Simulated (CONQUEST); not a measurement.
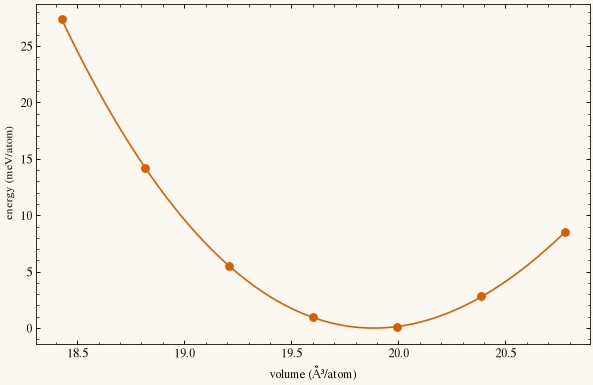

The picture above shows the energy against volume for ZnS, space group P6_3mc (No. 186).

The given structure:
```cif
data_structure
_symmetry_space_group_name_H-M 'P 1'
_symmetry_Int_Tables_number 1
_cell_length_a 3.8110
_cell_length_b 6.2340
_cell_length_c 6.6008
_cell_angle_alpha 90.000
_cell_angle_beta 90.000
_cell_angle_gamma 90.000
_cell_volume 156.82
loop_
_atom_site_label
_atom_site_type_symbol
_atom_site_fract_x
_atom_site_fract_y
_atom_site_fract_z
_atom_site_occupancy
Zn1 Zn 0.00000 0.50000 0.33333 1
Zn2 Zn 0.50000 0.50000 0.83333 1
Zn3 Zn 0.00000 0.00000 0.66667 1
Zn4 Zn 0.50000 0.00000 0.16667 1
S1 S 0.00000 0.88500 0.33333 1
S2 S 0.50000 0.88500 0.83333 1
S3 S 0.00000 0.38500 0.66667 1
S4 S 0.50000 0.38500 0.16667 1
```

Computed with CONQUEST 1.3: DFT in numerical atomic orbitals with pseudopotentials, no spin polarisation; energies at scaled volumes of the given cell, shape and fractions fixed, counted from the fit's minimum, third-order Birch-Murnaghan fit. Level: PBEsol.

k mesh 7×5×4; occupations Fermi–Dirac; smearing width 0.05 eV; potentials PseudoDojo NC PBEsol; program settings basis DZP, grid points 36,60,64.

This calculation gives: equilibrium volume 19.89 Å³/atom and bulk modulus 72.8 GPa.

Now Zn is replaced by Cd on all its sites, which gives CdS in the same structure. The second calculation uses k mesh 7×4×4. Predict the effect.

The equilibrium volume rises from 19.89 to 25.06 Å³/atom (+26 %) and the bulk modulus falls from 72.8 to 60.7 GPa (−17 %).

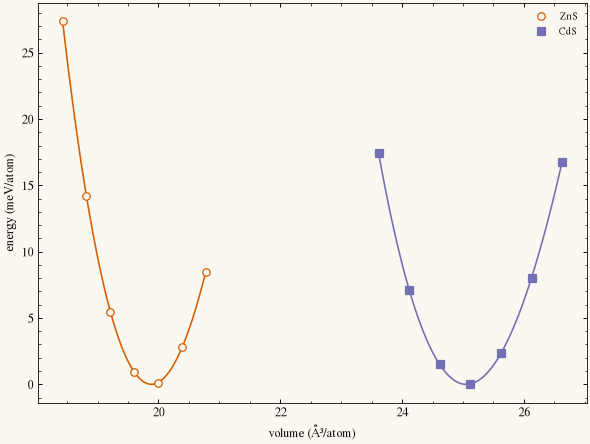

The two results together.

For both, limits of the calculation: shape and atomic fractions are frozen while scaling, which makes layered, chain and framework solids too stiff.

V0 and the bulk modulus come from third-order Birch–Murnaghan fits.

Of two timed runs behind this (PBEsol equation of state), the shorter needed 5.6 min of wall time and the longer 6.7 min, on one thread of AMD EPYC 7R13 (Zen 3) or Intel Xeon 6975P-C (Granite Rapids). The hosts were shared, so the times are rough.
